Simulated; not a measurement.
# Si3H5Cl: single points with varied inputs, part 2 of 2

Gaussian basis; the settings change from run to run. Earlier steps stand in the parts before.

### 7 BHLYP/def2-mTZVP

This run has charge +1, multiplicity 2, relativity set to scalar.

Contents of in.yaml:

```yaml
crystal:
  periodic: [false, false, false]
  atoms:
    - {symbol: Cl, position_ang: [-2.178889, 1.213781, -1.666369]}
    - {symbol: Si, position_ang: [-0.478103, 0.161590, -1.192449]}
    - {symbol: Si, position_ang: [0.981548, 0.833171, 0.482628]}
    - {symbol: Si, position_ang: [-0.298150, -1.122707, 0.732347]}
    - {symbol: H, position_ang: [0.142817, -0.399196, -2.417296]}
    - {symbol: H, position_ang: [0.552777, 1.937007, 1.377300]}
    - {symbol: H, position_ang: [2.446922, 0.813876, 0.245312]}
    - {symbol: H, position_ang: [-1.369741, -0.999013, 1.751828]}
    - {symbol: H, position_ang: [0.289320, -2.484707, 0.669498]}
basis:
  gaussian: {orbitals: def2-mTZVP}
total_charge: 1
magnetization: {spin_polarized: true, initial_magnetization: 1}
hamiltonian: {xc: {name: BHLYP}, pseudopotentials: {relativity: scalar}}
```

Started as:

```sh
$ dft run in.yaml --threads 2 --pin off --events-out ev --progress --plain --max-ram 4352MiB
```

Standard output:

```text
Functional definition: BHLYP
  name "BHLYP"
  cite "Becke, J. Chem. Phys. 98, 1372 (1993) doi:10.1063/1.464304"
  cite "Becke, Phys. Rev. A 38, 3098 (1988) doi:10.1103/PhysRevA.38.3098"
  cite "Lee, Yang & Parr, Phys. Rev. B 37, 785 (1988) doi:10.1103/PhysRevB.37.785"
  parameter a = 0.5
  exchange = (1 - a)*b88_x + a*exact_x
  correlation = lyp_c
913 factors; integrals over basis functions are off by at most 1.0e-3 eV
mean field evaluation 1: about -36305.3411 eV, gradient 1.4e1 eV
mean field evaluation 2: about -36305.8840 eV, gradient 1.1e1 eV
mean field evaluation 4: about -36306.4812 eV, gradient 7.3e-1 eV
mean field evaluation 8: about -36306.6167 eV, gradient 5.9e-2 eV
mean field evaluation 16: about -36306.6168 eV, gradient 2.9e-4 eV
mean field evaluation 32: about -36306.6168 eV, gradient 4.8e-5 eV
mean field -36306.61675306 eV, -1334.2435561661 hartree, gradient 2.9e-6 eV, S^2 0.754991; 2 other end points of the search recorded, 0 dependent functions left out
reference -36306.61697171 eV, -1334.2435642016 hartree; 32, 31 occupied and 71, 72 virtual orbitals, 913 factors
Total energy: -36306.61697171 eV, -1334.2435642016 hartree
Relativity: scalar
```

Wall time 8 s (2 threads of Arm Neoverse V2, shared host).

⟨S²⟩ 0.755.

### 8 MP2/6-31G*

Options: correlated electrons set to all.

Changes to in.yaml since step 7:

```diff
@@ -13,5 +13,5 @@
 basis:
-  gaussian: {orbitals: def2-mTZVP}
-total_charge: 1
-magnetization: {spin_polarized: true, initial_magnetization: 1}
-hamiltonian: {xc: {name: BHLYP}, pseudopotentials: {relativity: scalar}}
+  gaussian: {orbitals: "6-31G*"}
+hamiltonian: {xc: {name: HF}}
+correlation: {method: mp2, electrons: all}
+output: {forces: true}
```

Same command.

Standard output (excerpt; [...] marks lines left out):

```text
Functional definition: HF
  name "HF"
  cite "Fock, Z. Phys. 61, 126 (1930) doi:10.1007/BF01340294"
  parent pbe
[...]
819 factors; integrals over basis functions are off by at most 7.9e-4 eV
[...]
mean field -36167.61221249 eV, -1329.1352335211 hartree, gradient 4.5e-6 eV, S^2 0.000000; 0 other end points of the search recorded, 0 dependent functions left out
reference -36167.61221249 eV, -1329.1352335211 hartree; 32, 32 occupied and 54, 54 virtual orbitals, 819 factors
second order -11.14612830 eV of doubles, -0.00000000 eV of singles
[...]
Total energy: -36178.75834080 eV, -1329.5448461812 hartree
Atom 0 at    -2.178889     1.213781    -1.666369 Å, force    -0.109855     0.068172    -0.018983 eV/Å
Atom 1 at    -0.478103     0.161590    -1.192449 Å, force     0.127909    -0.068696     0.082703 eV/Å
Atom 2 at     0.981548     0.833171     0.482628 Å, force    -0.018521    -0.016307     0.008504 eV/Å
Atom 3 at    -0.298150    -1.122707     0.732347 Å, force     0.011453     0.022967     0.006703 eV/Å
Atom 4 at     0.142817    -0.399196    -2.417296 Å, force     0.008038    -0.008191    -0.007362 eV/Å
Atom 5 at     0.552777     1.937007     1.377300 Å, force    -0.016766     0.000649    -0.015965 eV/Å
Atom 6 at     2.446922     0.813876     0.245312 Å, force    -0.006916    -0.022341    -0.015547 eV/Å
Atom 7 at    -1.369741    -0.999013     1.751828 Å, force    -0.008683     0.011809    -0.018578 eV/Å
Atom 8 at     0.289320    -2.484707     0.669498 Å, force     0.013341     0.011937    -0.021474 eV/Å
Dipole moment:     0.281295    -0.168152     0.128457 e Å
```

Wall time 1.8 s (2 threads of Arm Neoverse V2, shared host).

Largest force 0.167 eV/Å, dipole 1.69 D.

### 9 wB97X-V/def2-mTZVPP

Options: relativity set to scalar, the search for lower states set to light.

Changes to in.yaml since step 8:

```diff
@@ -13,5 +13,5 @@
 basis:
-  gaussian: {orbitals: "6-31G*"}
-hamiltonian: {xc: {name: HF}}
-correlation: {method: mp2, electrons: all}
+  gaussian: {orbitals: def2-mTZVPP}
+hamiltonian: {xc: {name: wB97X-V}, pseudopotentials: {relativity: scalar}}
+scf: {lower_state_search: light}
 output: {forces: true}
```

The command is unchanged.

Standard output (excerpt; [...] marks lines left out):

```text
Functional definition: wB97X-V
  name "wB97X-V"
  cite "Mardirossian & Head-Gordon, Phys. Chem. Chem. Phys. 16, 9904 (2014) doi:10.1039/C3CP54374A"
  cite "Becke, J. Chem. Phys. 107, 8554 (1997) doi:10.1063/1.475007"
  cite "Vydrov & Van Voorhis, J. Chem. Phys. 133, 244103 (2010) doi:10.1063/1.3521275"
[...]
      + integral(e_c_pw_opposite_spin*poly(b97_u_opposite, cos0, cos1)) + vv10(b, c)
1238 factors; integrals over basis functions are off by at most 7.5e-4 eV
422 factors; integrals over basis functions are off by at most 3.9e-6 eV
[...]
mean field -36310.50041149 eV, -1334.3862779810 hartree, gradient 3.3e-5 eV, S^2 0.000000; 0 other end points of the search recorded, 0 dependent functions left out
[...]
reference -36310.50040909 eV, -1334.3862778931 hartree; 32, 32 occupied and 101, 101 virtual orbitals, 1238 factors
Total energy: -36310.50040909 eV, -1334.3862778931 hartree
Relativity: scalar
Atom 0 at    -2.178889     1.213781    -1.666369 Å, force    -0.173887     0.106938    -0.044417 eV/Å
Atom 1 at    -0.478103     0.161590    -1.192449 Å, force     0.254526    -0.167396    -0.038793 eV/Å
Atom 2 at     0.981548     0.833171     0.482628 Å, force     0.056205     0.071989     0.058347 eV/Å
Atom 3 at    -0.298150    -1.122707     0.732347 Å, force    -0.032491    -0.069701     0.079466 eV/Å
Atom 4 at     0.142817    -0.399196    -2.417296 Å, force    -0.062805     0.048055     0.069679 eV/Å
Atom 5 at     0.552777     1.937007     1.377300 Å, force     0.029090    -0.058633    -0.060723 eV/Å
Atom 6 at     2.446922     0.813876     0.245312 Å, force    -0.091170    -0.000450     0.008102 eV/Å
Atom 7 at    -1.369741    -0.999013     1.751828 Å, force     0.058495    -0.014854    -0.067372 eV/Å
Atom 8 at     0.289320    -2.484707     0.669498 Å, force    -0.037963     0.084051    -0.004289 eV/Å
Dipole moment:     0.241804    -0.143263     0.120351 e Å
```

Run time: 9.5 s. Hardware: 2 threads of Arm Neoverse V2, shared host.

Largest force 0.307 eV/Å, dipole 1.47 D.

### 10 HSE06/cc-pVTZ

Set apart from the defaults: charge +1, multiplicity 2, D3(BJ) dispersion.

Changes to in.yaml since step 9:

```diff
@@ -13,5 +13,6 @@
 basis:
-  gaussian: {orbitals: def2-mTZVPP}
-hamiltonian: {xc: {name: wB97X-V}, pseudopotentials: {relativity: scalar}}
-scf: {lower_state_search: light}
+  gaussian: {orbitals: cc-pVTZ}
+total_charge: 1
+magnetization: {spin_polarized: true, initial_magnetization: 1}
+hamiltonian: {xc: {name: HSE06}, dispersion: d3bj}
 output: {forces: true}
```

The command is unchanged.

Standard output:

```text
Functional definition: HSE06
  name "HSE06"
  cite "Heyd, Scuseria & Ernzerhof, J. Chem. Phys. 118, 8207 (2003) doi:10.1063/1.1564060"
  cite "Krukau, Vydrov, Izmaylov & Scuseria, J. Chem. Phys. 125, 224106 (2006) doi:10.1063/1.2404663"
  cite "Heyd & Scuseria, J. Chem. Phys. 120, 7274 (2004) doi:10.1063/1.1668634"
  cite "Ernzerhof & Perdew, J. Chem. Phys. 109, 3313 (1998) doi:10.1063/1.476928"
  cite "Perdew, Burke & Ernzerhof, Phys. Rev. Lett. 77, 3865 (1996) doi:10.1103/PhysRevLett.77.3865"
  parent pbe
  parameter a = 0.25
  parameter omega = 0.11/bohr
  # The whole range is PBE's own exchange, as in plane waves. The composition of these papers is wPBEh.
  exchange = pbe_x - a*pbe_x_sr(omega) + a*exact_x_sr(omega)
  correlation = pbe_c
1451 factors; their error is unknown
110 factors; integrals over basis functions are off by at most 4.6e-7 eV
mean field evaluation 1: about -36213.3262 eV, gradient 1.6e1 eV
mean field evaluation 2: about -36213.6018 eV, gradient 1.5e1 eV
mean field evaluation 4: about -36214.8865 eV, gradient 1.7e0 eV
mean field evaluation 8: about -36214.9045 eV, gradient 4.9e-2 eV
mean field evaluation 16: about -36215.0719 eV, gradient 1.4e-3 eV
mean field evaluation 32: about -36215.0719 eV, gradient 7.3e-6 eV
mean field -36215.07189131 eV, -1330.8793445482 hartree, gradient 3.6e-7 eV, S^2 0.757236; 3 other end points of the search recorded, 0 dependent functions left out
the calculation of the forces begins
reference -36215.07194008 eV, -1330.8793463405 hartree; 32, 31 occupied and 174, 175 virtual orbitals, 1451 factors
Total energy: -36215.29355414 eV, -1330.8874905071 hartree
Atom 0 at    -2.178889     1.213781    -1.666369 Å, force     0.774501    -0.451769     0.349611 eV/Å
Atom 1 at    -0.478103     0.161590    -1.192449 Å, force    -1.769602     0.746079    -2.663825 eV/Å
Atom 2 at     0.981548     0.833171     0.482628 Å, force     0.695576    -0.499327     2.035662 eV/Å
Atom 3 at    -0.298150    -1.122707     0.732347 Å, force     0.943869    -0.046402     1.917240 eV/Å
Atom 4 at     0.142817    -0.399196    -2.417296 Å, force     0.067762    -0.025603     0.045329 eV/Å
Atom 5 at     0.552777     1.937007     1.377300 Å, force    -0.339098     0.056774    -0.302669 eV/Å
Atom 6 at     2.446922     0.813876     0.245312 Å, force    -0.120976    -0.068786    -0.522562 eV/Å
Atom 7 at    -1.369741    -0.999013     1.751828 Å, force    -0.216883     0.240362    -0.320772 eV/Å
Atom 8 at     0.289320    -2.484707     0.669498 Å, force    -0.035151     0.048673    -0.538013 eV/Å
Dipole moment:     0.505685    -0.289375     0.299105 e Å
```

It took 35 s on 2 threads of Arm Neoverse V2, shared host; peak memory 1.2 GiB.

Largest force 3.284 eV/Å, ⟨S²⟩ 0.757.

### 11 All runs side by side

```tsv
level	charge	multiplicity	geometry	functions	energy (eV)	time
wB97M-V/def2-mTZVP	0	1	shaken	103	-36231.532	50 s
wB97X/cc-pVDZ	0	1	shaken, point charge	97	-36235.703	4.3 s
PBE/aug-cc-pVTZ	0	3	relaxed	315	-36218.255	1.8 min
wPBEh/6-31++G**	0	1	relaxed	122	-36223.132	3.6 s
B2PLYP/def2-TZVP	0	1	relaxed	178	-36224.366	5.5 s
BHLYP/def2-mTZVP	1	2	relaxed	103	-36306.617	8 s
MP2/6-31G*	0	1	relaxed	86	-36178.758	1.8 s
wB97X-V/def2-mTZVPP	0	1	relaxed	133	-36310.500	9.5 s
HSE06/cc-pVTZ	1	2	relaxed	206	-36215.294	35 s
```

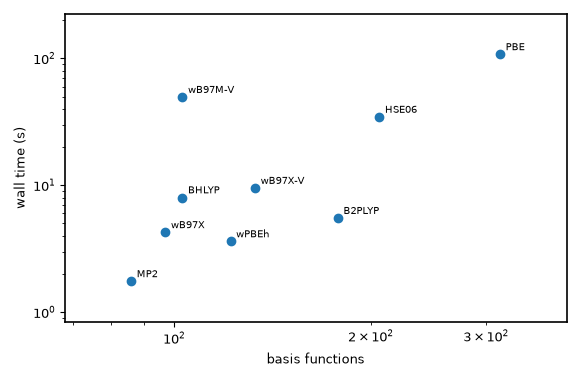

Wall time against the number of basis functions (shared host).

### 12 Summary of results

The summary covers parts 1 to 2.

| quantity | value |
| --- | --- |
| runs | 9 |
| quickest | MP2/6-31G*, 1.8 s |
| slowest | PBE/aug-cc-pVTZ, 1.8 min |
| spread of total energies, same state and geometry | 131.7 eV |
| dipole, same state and geometry | 1.47 to 1.69 D |

PBE/aug-cc-pVTZ took 61 times as long as MP2/6-31G*. The jobs differ in tasks and options as well as level. The totals spread over 132 eV; they can't be compared across methods or bases. Some of these runs are scalar-relativistic and others not, which shifts the totals of all-electron atoms past neon by eV; core potentials, where a basis has them, take the core out of the total altogether. At the PBE0-D4/def2-TZVP geometry and in the same state, runs without warnings or point charges leave forces up to 0.31 eV/Å (wPBEh/6-31++G**). At that geometry and state the dipole changes by 15 % between the lowest and highest value.
